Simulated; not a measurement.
# Infrared spectrum of KF from first principles

KF in the cubic space group Pm3̄m, with a = 3.081 Å. Zone-centre modes computed with LDA by linear response (a plane-wave cutoff of 1143 eV and 8 × 8 × 8 k-points). Each line is drawn with a width of 6 cm⁻¹, chosen for the plot; the lines are those of transverse modes, and the longitudinal ones of polar modes lie higher.

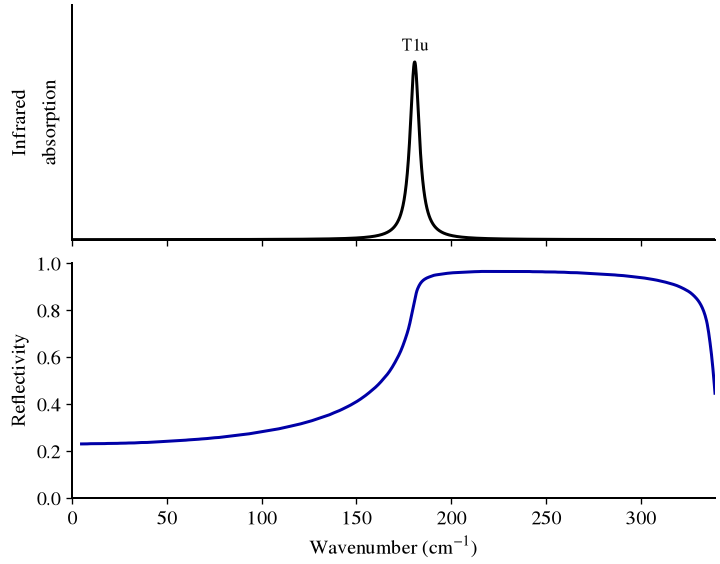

With two atoms in the primitive cell there are 3 optical modes. The two transverse ones lie at 180.7 cm⁻¹; the longitudinal one is lifted by its electric field. The vibrations raise the dielectric constant from 2.31 (electrons alone) to 8.05. By the Lyddane–Sachs–Teller relation the longitudinal partner of the single infrared mode then lies at 337 cm⁻¹. More than 80 % of the light is reflected from about 180 to 335 cm⁻¹: the reststrahlen band. The reflectivity treats each mode as an oscillator whose damping is assumed to be 2 % of its frequency.

This is not the usual form of KF, which has the space group Fm3̄m.

Measured cost: 40 s on 2 threads of Arm Neoverse N1, shared host (DFPT phonons, LDA, KF, 2 atoms, k-mesh 8×8×8, cutoff 1142.9 eV).
